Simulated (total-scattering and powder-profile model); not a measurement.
# How small crystallites broaden the lines of MoAs₂

MoAs₂, monoclinic, space group C2/m (No. 12); a = 9.070 Å, b = 3.325 Å, c = 7.749 Å and β = 119.4° (computed by DFT). The lines were simulated for Cu Kα₁ and Kα₂ radiation with everything equal but the crystallites: large ones, ones of 100 nm and 30 nm, and ones with a microstrain of 0.4 %. The left panel shows the shape that the simulation gives one line, without its neighbours; the right one shows the widths of all lines. All widths are those of the Kα₁ line alone; the Kα₂ line beside it widens the peak that is measured.

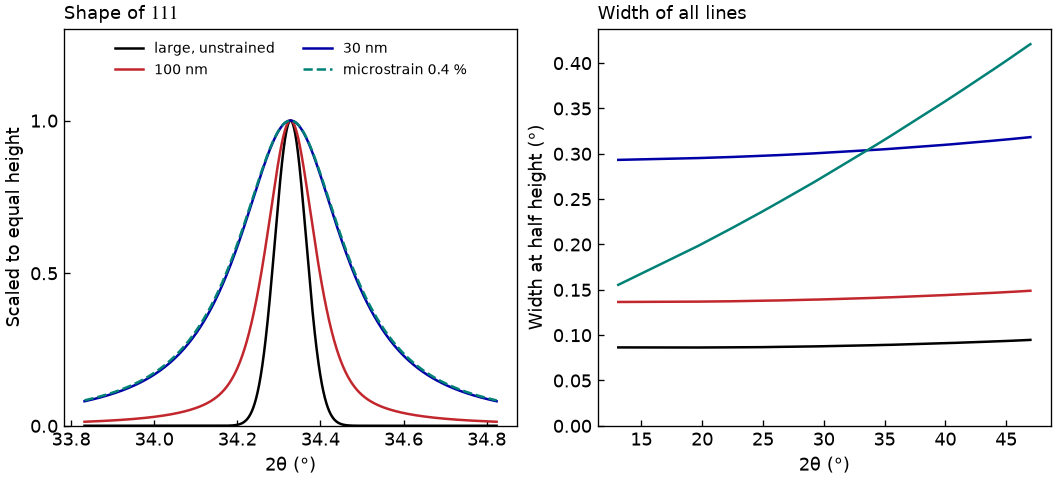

(111) at 34.3° is 0.089° wide for large, unstrained crystallites, which is the instrument's share, and 0.304° for crystallites of 30 nm. Scherrer's formula D = 0.9λ/(β cos θ), with the difference of 0.215° as β, gives 39 nm against the 30 nm put in; the two widths don't simply add, since the instrument's part is Gaussian and that of the size Lorentzian. Microstrain, a spread of the lattice constants, broadens lines by 4ε tan θ and so acts most at high angles (0.155° to 0.421° wide over this range at 0.4 %), while the size broadens them by 1/cos θ, nearly evenly at low angles. That difference tells the two apart.
